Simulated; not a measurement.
# Carriers in CSO, part 3 of 4

Aim: where do the bands of CSO have their extrema, how heavy are electrons and holes, and what Seebeck coefficient follows?

DFT PBEsol, scalar-relativistic, plane waves, PAW; PAW set soft_1.

So far, gap on the ground-state mesh (eV): step 2 (a first look on a coarse mesh) 4.92; step 3 (relaxing cell and atoms, k-mesh 6×6×6) 4.91; step 4 (relaxing cell and atoms, k-mesh 6×6×6, smearing width 0.02 eV) 4.87.

### 5. Tighter thresholds

The runs that follow take small differences, which need a base closer to rest than an ordinary relaxation gives.

Input file input.yaml:

```yaml
crystal:
  lattice:
    - [2.7324490369, -3.3212286438, -0.0267011626]
    - [2.7324490369, 3.3212286438, -0.0267011626]
    - [-1.0192695477, 0.0, 4.067296111]
  atoms:
    - { symbol: C, position: [0.5807287586, 0.5807287586, 0.2496686221] }
    - { symbol: S, position: [0.3189612897, 0.3189612897, 0.9907644405] }
    - { symbol: O, position: [0.7761209518, 0.7761209518, 0.4428459372] }
kpoints:
  mp_grid: { grid: [6, 6, 6] }
hamiltonian:
  xc: pbesol
  pseudopotentials: { kind: paw, paw: { folder: soft_1 }, xc_functional: pbe }
scf:
  occupations: { method: fixed }
output:
  forces: true
  stress: true
  eigenvalues: true
  write_density: true
  write_potential: true
  elf: true
  volumetric_format: npy
relax:
  adjacent_minimum: "off"
  f_tol: 0.001
  max_steps: 60
  cell: { stress_tol: 0.01 }
```

The run is started by

```console
> dft run input.yaml --threads 4 --pin off --max-ram 10240MiB --backend cpu --events-out ev --progress --plain --runs-dir out
```

Numbers of over 12 decimals in the logs are rounded to 6 here.

Log:

```text
[...]
Crystal: 3 atoms, lattice volume = 73.641 Å³
Basis set: ecut = 420 eV, 1423 PW (Γ), exchange–correlation on 60×60×60 points (8 copies of the dense FFT grid, shifted against one another)
Bands: 12, of which v1, the nominal top of the filled ones, is band 8 counted from 1 (7 counted from 0)
Symmetry: 2 space group operations
[...]
k-points: 68 of 216 (time reversal used)
[...]
SCF iter   1: F=—  HF=-1692.055398 eV  |F-HF|=—  |Δ(HF+E_count)|=         —  Δρ=5.83e-2  dr2=2.41e0  ethr=3.10e-3  ⟨swp⟩=5.1  Hψ=4988  notcnv=0  defer=122
[...]
SCF iter   9: F=-1691.298965 eV  HF=-1691.298965 eV  |F-HF|=6.41e-9  |Δ(HF+E_count)|=   5.28e-8  Δρ=5.36e-6  dr2=1.75e-8  ethr=6.25e-10  ⟨swp⟩=13.9  Hψ=8140  notcnv=0
SCF 1 converged in 9 iterations: F = -1691.298965 eV  dr2 = 1.75e-8
[...]
relax step   1: F+E_penalty+E_count = -1691.29896451 eV  Δ(F+E_penalty+E_count) = +0.000e0 eV  max|allowed force component| = 4.608e-3 eV/Å  Δτ_max = 0.0000 Å  P = -0.004 GPa  Ω = 73.641 Å³  (9 SCF iters, dr2 threshold 1.00e-7 eV, accepted)
Crystal: 3 atoms, lattice volume = 73.577 Å³
[...]
SCF iter   5: F=-1691.299069 eV  HF=-1691.299069 eV  |F-HF|=2.01e-9  |Δ(HF+E_count)|=   5.60e-8  Δρ=3.89e-6  dr2=4.31e-9  ethr=4.14e-11  ⟨swp⟩=10.3  Hψ=7926  notcnv=0
SCF 2 converged in 5 iterations: F = -1691.299069 eV  dr2 = 4.31e-9
relax step   2: F+E_penalty+E_count = -1691.29906876 eV  Δ(F+E_penalty+E_count) = -1.043e-4 eV  max|allowed force component| = 6.841e-4 eV/Å  Δτ_max = 0.0012 Å  P = -0.008 GPa  Ω = 73.577 Å³  energy of the carried Pulay correction = +6.763e-5 eV  (5 SCF iters, dr2 threshold 6.63e-9 eV, accepted)
Crystal: 3 atoms, lattice volume = 73.237 Å³
Basis set: ecut = 420 eV, 1413 PW (Γ), exchange–correlation on 60×60×60 points (8 copies of the dense FFT grid, shifted against one another)
[...]
SCF iter   7: F=-1691.299512 eV  HF=-1691.299512 eV  |F-HF|=2.05e-10  |Δ(HF+E_count)|=   4.17e-9  Δρ=8.19e-7  dr2=1.94e-10  ethr=3.03e-11  ⟨swp⟩=10.6  Hψ=6508  notcnv=0
SCF 3 converged in 7 iterations: F = -1691.299512 eV  dr2 = 1.94e-10
relax step   3: F+E_penalty+E_count = -1691.29951165 eV  Δ(F+E_penalty+E_count) = -4.429e-4 eV  max|allowed force component| = 3.755e-3 eV/Å  Δτ_max = 0.0038 Å  P = -0.005 GPa  Ω = 73.237 Å³  energy of the carried Pulay correction = +4.249e-4 eV  (7 SCF iters, dr2 threshold 4.85e-9 eV, accepted)
[... from here on, the SCF cycles and remarks between the steps are left out ...]
relax step   4: F+E_penalty+E_count = -1691.29954754 eV  Δ(F+E_penalty+E_count) = -3.588e-5 eV  max|allowed force component| = 1.445e-3 eV/Å  Δτ_max = 0.0025 Å  P = -0.001 GPa  Ω = 73.206 Å³  energy of the carried Pulay correction = +4.574e-4 eV  (7 SCF iters, dr2 threshold 8.84e-10 eV, accepted)
relax step   5: F+E_penalty+E_count = -1691.29957669 eV  Δ(F+E_penalty+E_count) = -2.915e-5 eV  max|allowed force component| = 1.425e-3 eV/Å  Δτ_max = 0.0007 Å  P = +0.002 GPa  Ω = 73.182 Å³  energy of the carried Pulay correction = +4.832e-4 eV  (6 SCF iters, dr2 threshold 2.85e-10 eV, accepted)
relax step   6: F+E_penalty+E_count = -1691.29959403 eV  Δ(F+E_penalty+E_count) = -1.734e-5 eV  max|allowed force component| = 2.450e-3 eV/Å  Δτ_max = 0.0009 Å  P = +0.003 GPa  Ω = 73.168 Å³  energy of the carried Pulay correction = +4.970e-4 eV  (7 SCF iters, dr2 threshold 1.27e-10 eV, accepted)
relax step   7: F+E_penalty+E_count = -1691.29957899 eV  Δ(F+E_penalty+E_count) = +1.505e-5 eV  max|allowed force component| = 1.078e-3 eV/Å  Δτ_max = 0.0002 Å  P = +0.002 GPa  Ω = 73.183 Å³  energy of the carried Pulay correction = +4.816e-4 eV  (5 SCF iters, dr2 threshold 3.75e-10 eV, accepted)
relax step   8: F+E_penalty+E_count = -1691.29955861 eV  Δ(F+E_penalty+E_count) = +2.038e-5 eV  max|allowed force component| = 6.238e-4 eV/Å  Δτ_max = 0.0002 Å  P = -0.000 GPa  Ω = 73.203 Å³  energy of the carried Pulay correction = +4.611e-4 eV  (6 SCF iters, dr2 threshold 7.26e-11 eV, accepted)
relax step   9: F+E_penalty+E_count = -1691.29904312 eV  Δ(F+E_penalty+E_count) = +5.155e-4 eV  max|allowed force component| = 6.922e-4 eV/Å  Δτ_max = 0.0000 Å  P = -0.011 GPa  Ω = 73.203 Å³  stress off target by 3.78e-2 GPa  SCF on the basis re-selected at this cell (its energy is not comparable with the rows above)  (9 SCF iters)
relax step  10: F+E_penalty+E_count = -1691.29921155 eV  Δ(F+E_penalty+E_count) = -1.684e-4 eV  max|allowed force component| = 7.966e-3 eV/Å  Δτ_max = 0.0037 Å  P = -0.012 GPa  Ω = 73.043 Å³  energy of the carried Pulay correction = +1.262e-4 eV  (6 SCF iters, dr2 threshold 3.58e-9 eV, accepted)
relax step  11: F+E_penalty+E_count = -1691.29917602 eV  Δ(F+E_penalty+E_count) = +3.553e-5 eV  max|allowed force component| = 3.888e-3 eV/Å  Δτ_max = 0.0019 Å  P = -0.002 GPa  Ω = 73.066 Å³  energy of the carried Pulay correction = +8.312e-5 eV  (6 SCF iters, dr2 threshold 4.24e-9 eV, accepted)
relax step  12: F+E_penalty+E_count = -1691.29918127 eV  Δ(F+E_penalty+E_count) = -5.258e-6 eV  max|allowed force component| = 7.866e-4 eV/Å  Δτ_max = 0.0004 Å  P = +0.001 GPa  Ω = 73.062 Å³  energy of the carried Pulay correction = +8.800e-5 eV  (5 SCF iters, dr2 threshold 9.45e-10 eV, accepted)
[...]
SCF iter   8: F=-1691.299111 eV  HF=-1691.299111 eV  |F-HF|=4.55e-13  |Δ(HF+E_count)|=  3.87e-12  Δρ=4.62e-8  dr2=6.96e-13  ethr=1.00e-12  ⟨swp⟩=10.3  Hψ=6375  notcnv=0
SCF 13 converged in 8 iterations: F = -1691.299111 eV  dr2 = 6.96e-13
relax step  13: F+E_penalty+E_count = -1691.29911101 eV  Δ(F+E_penalty+E_count) = +7.026e-5 eV  max|allowed force component| = 7.592e-4 eV/Å  Δτ_max = 0.0000 Å  P = -0.001 GPa  Ω = 73.062 Å³  stress off target by 9.99e-3 GPa  SCF on the basis re-selected at this cell (its energy is not comparable with the rows above)  (8 SCF iters)
[...]
SCF converged after 8 iterations
Free energy (F): -1691.299111 eV
[...]
Internal energy: -1691.299111 eV  (E = F + TS)
E sigma→0 (E₀):  -1691.299111 eV
Fermi energy:    -1.495560 eV
[...]
--- Forces (eV/Å), atoms counted from 1 ---
  atom   1  C      0.00066025    -0.00000000     0.00075919
  atom   2  S     -0.00065410     0.00000000    -0.00070962
  atom   3  O     -0.00000621     0.00000000    -0.00004967
  max |Σ_I F_I| component: 1.06e-7 eV/Å
--- Stress (GPa, compression-positive) ---
        0.001289       0.000000      -0.005272
        0.000000      -0.009995       0.000000
       -0.005277       0.000000       0.004599
  P = ⅓ Tr σ = -0.0014 GPa (-0.014 kbar)
--- Band table (eV; the first three rows and the last of 68) ---
  k-point 0: bands = [... 4 lower, -5.7578, -5.5394, -1.6511, -1.6318, 3.3979, 3.4072, 4.0959, 7.0536]
  k-point 1: bands = [... 4 lower, -5.7723, -5.6380, -1.7342, -1.6152, 3.4367, 3.5174, 4.5876, 7.0315]
  k-point 2: bands = [... 4 lower, -5.7875, -5.7779, -1.9212, -1.5421, 3.5143, 3.8452, 5.6522, 7.0022]
  k-point 67: bands = [... 4 lower, -6.1074, -6.0621, -2.0648, -2.0402, 4.2119, 4.2272, 6.0259, 8.0331]
--- Relaxed structure (11 steps of the walk, 11 accepted, 2 SCFs on fresh bases) ---
[...]
cell:  # Å, volume = 73.0619 Å³
    - [2.740332, -3.278240, -0.035932]
    - [2.740332, 3.278240, -0.035932]
    - [-1.035826, -1.3154306178840175e-17, 4.080047]
  atoms:
    - { symbol: C, position: [0.580691, 0.580691, 0.249785] }
    - { symbol: S, position: [0.319418, 0.319418, 0.989274] }
    - { symbol: O, position: [0.775702, 0.775702, 0.444220] }
```

The job ended after 28 s (4 threads of Arm Neoverse V1, shared host; peak memory 0.42 GiB).

Relaxation path:

| step | energy less that of the first step (eV) | largest force component (eV/Å) | pressure (GPa) | volume (Å³) |
| --- | --- | --- | --- | --- |
| 1 | 0.0000 | 0.0046 | 0.00 | 73.64 |
| 2 | -0.0001 | 0.0007 | -0.01 | 73.58 |
| 3 | -0.0005 | 0.0038 | 0.00 | 73.24 |
| 4 | -0.0006 | 0.0014 | 0.00 | 73.21 |
| 5 | -0.0006 | 0.0014 | 0.00 | 73.18 |
| 6 | -0.0006 | 0.0024 | 0.00 | 73.17 |
| 7 | -0.0006 | 0.0011 | 0.00 | 73.18 |
| 8 | -0.0006 | 0.0006 | 0.00 | 73.20 |
| 9* | -0.0001 | 0.0007 | -0.01 | 73.20 |
| 10 | -0.0002 | 0.0080 | -0.01 | 73.04 |
| 11 | -0.0002 | 0.0039 | 0.00 | 73.07 |
| 12 | -0.0002 | 0.0008 | 0.00 | 73.06 |
| 13* | -0.0001 | 0.0008 | 0.00 | 73.06 |

Relaxation steps marked * repeat the geometry before them on a plane-wave basis chosen anew for their cell, so energy and pressure can jump there.

Forces are held to the 2 operations that the run works with; a distortion that breaks them can't arise in this run.

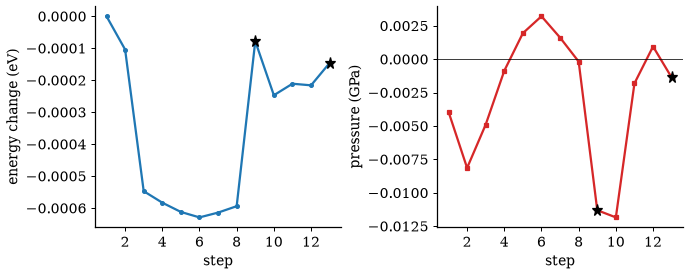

Energy and pressure along the relaxation. Stars mark steps on a basis chosen anew.

| cell as run | before | after | change |
| --- | --- | --- | --- |
| a (Å) | 4.301 | 4.273 | -0.7 % |
| b (Å) | 4.301 | 4.273 | -0.7 % |
| c (Å) | 4.193 | 4.209 | +0.4 % |
| α (°) | 99.23 | 99.55 | +0.3 % |
| β (°) | 99.23 | 99.55 | +0.3 % |
| γ (°) | 101.11 | 100.21 | -0.9 % |
| volume (Å³/atom) | 24.55 | 24.35 | -0.8 % |

The relaxed structure:

```cif
data_structure
_symmetry_space_group_name_H-M 'P 1'
_symmetry_Int_Tables_number 1
_cell_length_a 4.2729
_cell_length_b 4.2729
_cell_length_c 4.2095
_cell_angle_alpha 99.553
_cell_angle_beta 99.553
_cell_angle_gamma 100.210
_cell_volume 73.06
loop_
_atom_site_label
_atom_site_type_symbol
_atom_site_fract_x
_atom_site_fract_y
_atom_site_fract_z
_atom_site_occupancy
C1 C 0.58069 0.58069 0.24979 1
S2 S 0.31942 0.31942 0.98927 1
O3 O 0.77570 0.77570 0.44422 1
```

This step gave:

| Quantity | Value |
| --- | --- |
| free energy | -1691.2991 eV |
| pressure | -0.001369 GPa |
| energy per atom | -563.7664 eV |
| volume per atom | 24.35 Å³/atom |
| gap on the ground-state mesh | 4.862 eV |
| direct gap on the ground-state mesh | 5.004 eV |

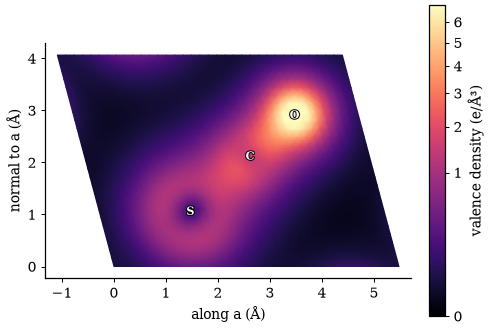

Valence density in the ac plane of the conventional cell at fractional y = 0.000, with atoms of C and S and O within 0.2 Å of it. It is the smooth field of the valence electrons, not physical close to the nuclei. The map starts off the cell's origin, so that atoms lie inside it. The colour scale is stretched toward low values.

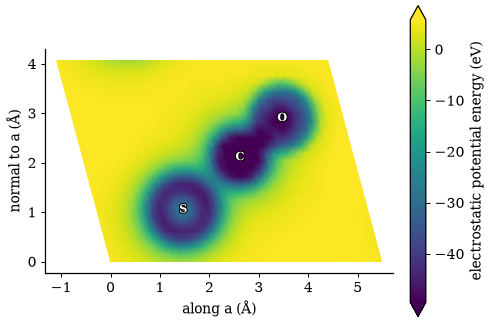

Electrostatic potential energy in the ac plane of the conventional cell at fractional y = 0.000, with atoms of C and S and O within 0.2 Å of it. With pseudopotentials it is smooth inside the atoms' cores, unlike the true potential. The map starts off the cell's origin, so that atoms lie inside it.

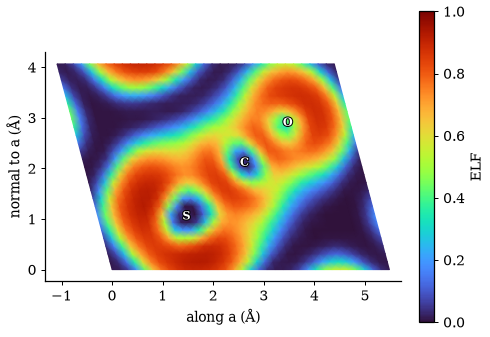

ELF in the ac plane of the conventional cell at fractional y = 0.000, with atoms of C and S and O within 0.2 Å of it. It is the smooth field of the valence electrons, not physical close to the nuclei. The map starts off the cell's origin, so that atoms lie inside it.

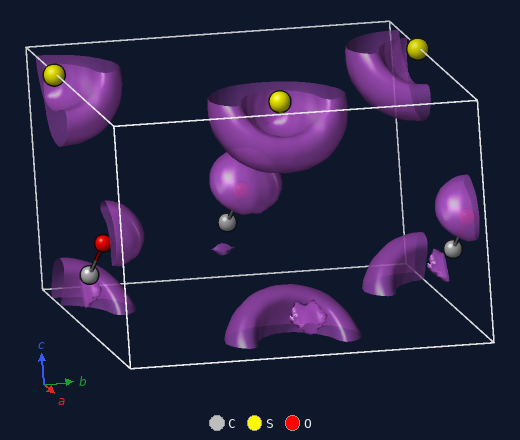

Surface of ELF = 0.85. Bonds to atoms that aren't drawn are left out.

### 6. Band mesh and path

A mesh of 10×10×10 points at fixed density shows where the extrema lie and feeds the interpolation.

Input file input.yaml:

```yaml
crystal:
  lattice:
    - [2.7403321545, -3.2782401587, -0.0359321691]
    - [2.7403321545, 3.2782401587, -0.0359321691]
    - [-1.0358260523, 0.0, 4.0800466303]
  atoms:
    - { symbol: C, position: [0.5806909415, 0.5806909415, 0.2497854954] }
    - { symbol: S, position: [0.3194175825, 0.3194175825, 0.9892737687] }
    - { symbol: O, position: [0.7757024761, 0.7757024761, 0.4442197357] }
kpoints:
  mp_grid: { grid: [6, 6, 6] }
  band_path:
    path:
      - [[0.0, 0.0, 0.0], [-0.5, 0.5, 0.0], [-0.5, 0.5, 0.5], [0.0, 0.0, 0.5], [0.0, 0.0, 0.0]]
      - [[-0.5, 0.0, 0.5], [0.0, 0.0, 0.0], [-0.5, 0.0, 0.0]]
    npoints: 8
hamiltonian:
  xc: pbesol
  pseudopotentials: { kind: paw, paw: { folder: soft_1 }, xc_functional: pbe }
scf:
  occupations: { method: gaussian, width: 0.01 }
  n_extra_bands: 9
output:
  eigenvalues: true
  boltztrap: { nscf_kmesh: [10, 10, 10] }
checkpoint:
  read: start.run
  write: ck
  compress: false
  write_wavefunctions: false
  write_every: 100000
```

Log:

```text
Warning: checkpoint.read: basis.xc_grid differs: saved 2, current 1 (points along each axis for each point of the dense box; where the key is left out runs that use forces, runs that use the stress, dielectric runs by a finite field, finite-displacement phonons, runs of phonons.displacement_patterns under a GGA or a meta-GGA, phonons by method: dfpt, dielectric runs by the response, runs on support functions, runs on [...]
[...]
Crystal: 3 atoms, lattice volume = 73.062 Å³
Basis set: ecut = 420 eV, 1407 PW (Γ)
Bands: 17, of which v1, the nominal top of the filled ones, is band 8 counted from 1 (7 counted from 0)
Symmetry: 2 space group operations
[...]
k-points: 68 of 216 (time reversal used)
[...]
SCF iter   3: F=-1691.299180 eV  HF=-1691.299180 eV  |F-HF|=3.86e-8  |Δ(HF+E_count)|=   5.99e-8  Δρ=9.62e-6  dr2=5.61e-8  ethr=6.25e-10  ⟨swp⟩=1.6  Hψ=3203  notcnv=0
SCF 1 converged in 3 iterations: F = -1691.299180 eV  dr2 = 5.61e-8
[...]
NSCF: frozen V_eff on 50 k-points
[...]
SCF converged after 3 iterations
Free energy (F): -1691.299180 eV
[...]
Internal energy: -1691.299180 eV  (E = F + TS)
E sigma→0 (E₀):  -1691.299180 eV
Fermi energy:    0.935517 eV
[...]
--- Band table (eV; the first three rows and the last of 68) ---
  k-point 0: bands = [... 4 lower, -5.7577, -5.5394, -1.6512, -1.6319, 3.3978, 3.4072, 4.0957, 7.0536, ... 5 higher]
  k-point 1: bands = [... 4 lower, -5.7723, -5.6380, -1.7343, -1.6153, 3.4367, 3.5174, 4.5874, 7.0314, ... 5 higher]
  k-point 2: bands = [... 4 lower, -5.7875, -5.7779, -1.9213, -1.5422, 3.5143, 3.8452, 5.6521, 7.0021, ... 5 higher]
  k-point 67: bands = [... 4 lower, -6.1074, -6.0621, -2.0649, -2.0403, 4.2119, 4.2272, 6.0259, 8.0329, ... 5 higher]
```

Run time: 8.6 s. Hardware: 4 threads; peak memory 0.41 GiB.

Numbers from this step:

```yaml
free_energy: -1691.2992 eV
```

Electronic bands along the path, in eV, zero at the Fermi level of the run; v1 is the highest filled band, c1 the lowest empty one:

| point | v2 | v1 | c1 | c2 | c3 | c4 |
| --- | --- | --- | --- | --- | --- | --- |
| Γ | -2.59 | -2.57 | 2.46 | 2.47 | 3.16 | 6.12 |
| Y | -2.64 | -2.58 | 2.49 | 2.85 | 4.58 | 6.39 |
| M | -3.00 | -2.98 | 3.28 | 3.29 | 5.09 | 7.10 |
| A | -2.94 | -2.44 | 2.62 | 3.09 | 5.61 | 6.03 |
| Γ | -2.59 | -2.57 | 2.46 | 2.47 | 3.16 | 6.12 |
| jump to L2 | -2.65 | -2.60 | 2.49 | 2.85 | 4.59 | 6.34 |
| Γ | -2.59 | -2.57 | 2.46 | 2.47 | 3.16 | 6.12 |
| V2 | -2.91 | -2.43 | 2.61 | 3.06 | 5.58 | 6.02 |

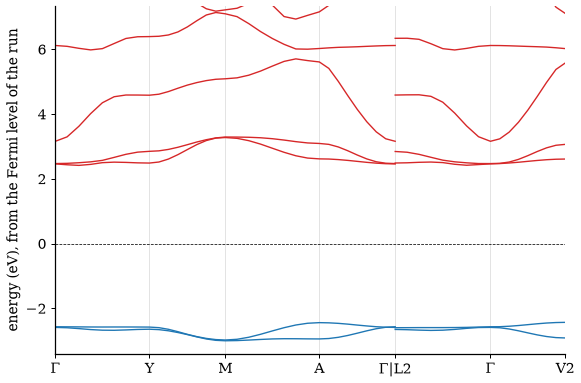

Electronic bands along the path; lines of filled and empty bands in two colours.

The path shows an indirect gap of 4.85 eV (valence top at V2, conduction bottom between Γ and Y). The least direct gap is 4.99 eV.

### 7. Locating the extrema

An extremum need not lie on a mesh point. Small steps around each candidate give slope and curvature, and a Newton step moves towards the true extremum.

input.yaml, the sections that differ from step 6:

```yaml
kpoints:
  mp_grid: { grid: [6, 6, 6] }
output:
  eigenvalues: true
  eigenstates:
    kpoints:
      - [0.1, -0.1, 0.1]
      - [0.133263441, -0.066736559, 0.087426656]
      - [0.060207178, -0.060207178, 0.1]
      - [0.099563838, -0.100436162, 0.149525526]
      - [0.095383031, -0.048341421, 0.091109303]
      - [0.151658579, -0.104616969, 0.091109303]
      - [0.123212392, -0.076787608, 0.126129138]
      - [0.123829218, -0.076170782, 0.056089468]
      [... 30 more points cut here ...]
# crystal, hamiltonian, scf, checkpoint: as in step 6
```

Log:

```text
[...]
Crystal: 3 atoms, lattice volume = 73.062 Å³
Basis set: ecut = 420 eV, 1407 PW (Γ)
Bands: 17, of which v1, the nominal top of the filled ones, is band 8 counted from 1 (7 counted from 0)
Symmetry: 2 space group operations
[...]
k-points: 68 of 216 (time reversal used)
[...]
SCF iter   3: F=-1691.299180 eV  HF=-1691.299180 eV  |F-HF|=3.86e-8  |Δ(HF+E_count)|=   5.99e-8  Δρ=9.62e-6  dr2=5.61e-8  ethr=6.25e-10  ⟨swp⟩=1.6  Hψ=3203  notcnv=0
SCF 1 converged in 3 iterations: F = -1691.299180 eV  dr2 = 5.61e-8
[...]
SCF converged after 3 iterations
Free energy (F): -1691.299180 eV
[...]
Internal energy: -1691.299180 eV  (E = F + TS)
E sigma→0 (E₀):  -1691.299180 eV
Fermi energy:    0.935517 eV
[...]
--- Band table (eV; the first three rows and the last of 68) ---
  k-point 0: bands = [... 4 lower, -5.7577, -5.5394, -1.6512, -1.6319, 3.3978, 3.4072, 4.0957, 7.0536, ... 5 higher]
  k-point 1: bands = [... 4 lower, -5.7723, -5.6380, -1.7343, -1.6153, 3.4367, 3.5174, 4.5874, 7.0314, ... 5 higher]
  k-point 2: bands = [... 4 lower, -5.7875, -5.7779, -1.9213, -1.5422, 3.5143, 3.8452, 5.6521, 7.0021, ... 5 higher]
  k-point 67: bands = [... 4 lower, -6.1074, -6.0621, -2.0649, -2.0403, 4.2119, 4.2272, 6.0259, 8.0329, ... 5 higher]
```

Run time: 3 s. Hardware: 4 threads; peak memory 0.39 GiB; 11 s of CPU time.

### 8. Search between mesh points

input.yaml, the sections that differ from step 7:

```yaml
output:
  eigenvalues: true
  eigenstates:
    kpoints:
      - [0.089520895, -0.130670559, 0.085013171]
      - [0.100608708, -0.119582745, 0.080822056]
      - [0.076256621, -0.117406285, 0.085013171]
      - [0.089375507, -0.130815946, 0.10152168]
      - [0.087981905, -0.113451032, 0.082049605]
      - [0.106740421, -0.132209549, 0.082049605]
      - [0.097258359, -0.122933095, 0.093722884]
      - [0.097463967, -0.122727486, 0.070376327]
      [... 30 more points cut here ...]
# crystal, kpoints, hamiltonian, scf, checkpoint: as in step 7
```

Log:

```text
[...]
Crystal: 3 atoms, lattice volume = 73.062 Å³
Basis set: ecut = 420 eV, 1407 PW (Γ)
Bands: 17, of which v1, the nominal top of the filled ones, is band 8 counted from 1 (7 counted from 0)
Symmetry: 2 space group operations
[...]
k-points: 68 of 216 (time reversal used)
[...]
--- Band table (eV; the first three rows and the last of 68) ---
  k-point 0: bands = [... 4 lower, -5.7577, -5.5394, -1.6512, -1.6319, 3.3978, 3.4072, 4.0957, 7.0536, ... 5 higher]
  k-point 1: bands = [... 4 lower, -5.7723, -5.6380, -1.7343, -1.6153, 3.4367, 3.5174, 4.5874, 7.0314, ... 5 higher]
  k-point 2: bands = [... 4 lower, -5.7875, -5.7779, -1.9213, -1.5422, 3.5143, 3.8452, 5.6521, 7.0021, ... 5 higher]
  k-point 67: bands = [... 4 lower, -6.1074, -6.0621, -2.0649, -2.0403, 4.2119, 4.2272, 6.0259, 8.0329, ... 5 higher]
[key lines of the parts left out:]
SCF converged after 3 iterations
Free energy (F): -1691.299180 eV
Fermi energy:    0.935517 eV
```

Run time: 3 s. Hardware: 4 threads; peak memory 0.39 GiB.

(Continued in part 4 of 4.)

[Launcher and loader lines and one remark on files are left out of these logs.]

[Logs are printed without paths, hosts, clocks, repeated set-up lines and the standing remarks that a program may print on its own settings, such as how far it seeks lower states.]

[Hosts, paths, dates, database ids (printed as entryN), source tags and the programs' standing remarks are cut or masked in the printed files.]
